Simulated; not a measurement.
Input of the run:

```
crystal:
  lattice:
    - [3.9266235736, 0.0, 0.0]
    - [0.0, 3.9266235736, 0.0]
    - [0.0, 0.0, 22.8532471472]
  atoms:
    - { symbol: Mn, position: [0.0, 0.0, 0.3281809343], spin: 4.17 }
    - { symbol: Pt, position: [0.5, 0.5, 0.3281809343], spin: 0.16 }
    - { symbol: Pt, position: [0.0, 0.5, 0.4140904671], spin: 0.16 }
    - { symbol: Pt, position: [0.5, 0.0, 0.4140904671], spin: 0.16 }
    - { symbol: Mn, position: [0.0, 0.0, 0.5], spin: 4.17 }
    - { symbol: Pt, position: [0.5, 0.5, 0.5], spin: 0.16 }
    - { symbol: Pt, position: [0.0, 0.5, 0.5859095329], spin: 0.16 }
    - { symbol: Pt, position: [0.5, 0.0, 0.5859095329], spin: 0.16 }
    - { symbol: Mn, position: [0.0, 0.0, 0.6718190657], spin: 4.17 }
    - { symbol: Pt, position: [0.5, 0.5, 0.6718190657], spin: 0.16 }
basis:
  ecutwfc: 420
kpoints:
  mp_grid: { grid: [9, 9, 1] }
hamiltonian:
  xc: pbesol
scf:
  occupations: { method: gaussian, width: 0.1 }
output:
  forces: true
  stress: true
  eigenvalues: true
  populations: true
  write_density: true
  write_potential: true
  elf: true
  volumetric_format: npy
magnetization:
  spin_polarized: true
efield:
  axis: 3
  dipole_correction: true
  ramp_width: 0.04
```

Command:
```bash
dft run input.yaml --threads 2 --pin off --max-ram 5120MiB --backend cpu --events-out ev --progress --plain --runs-dir out
```

What does the potential across the slab give for the work function?

The work function is 4.97 eV, the same on both faces. The two vacuum levels agree, so the slab has no net dipole along its normal. The outermost atoms are 7.9 Å apart, which leaves 15.0 Å of vacuum in a cell 22.9 Å high.

The atoms aren't at rest in this cell (largest force 0.7 eV/Å), so the relaxed material can differ. Spin-orbit coupling is left out, which matters for Pt.

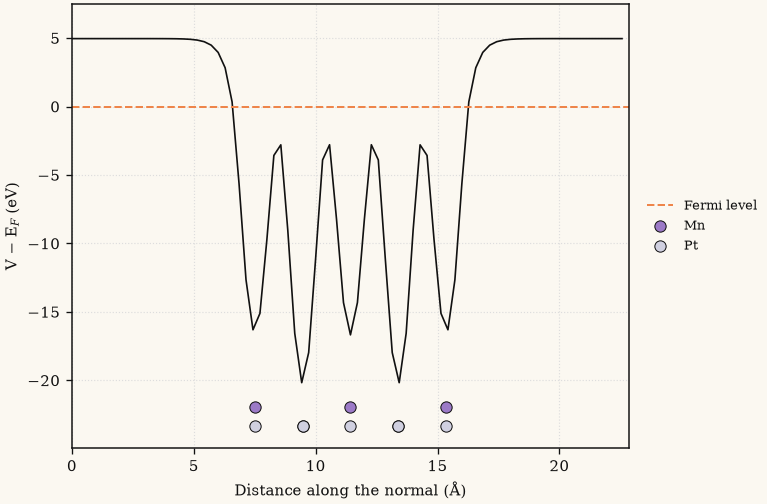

Plane-averaged electrostatic potential energy of an electron across the slab; circles at the bottom mark the heights of the atoms.

Cost: the PBEsol single point behind this (10 atoms in its input) took 80 s (wall time) on 2 threads of Intel Xeon Platinum 8488C (Sapphire Rapids), with a peak memory of 1.4 GiB. The host was shared, so the time is rough. The program was a development build.
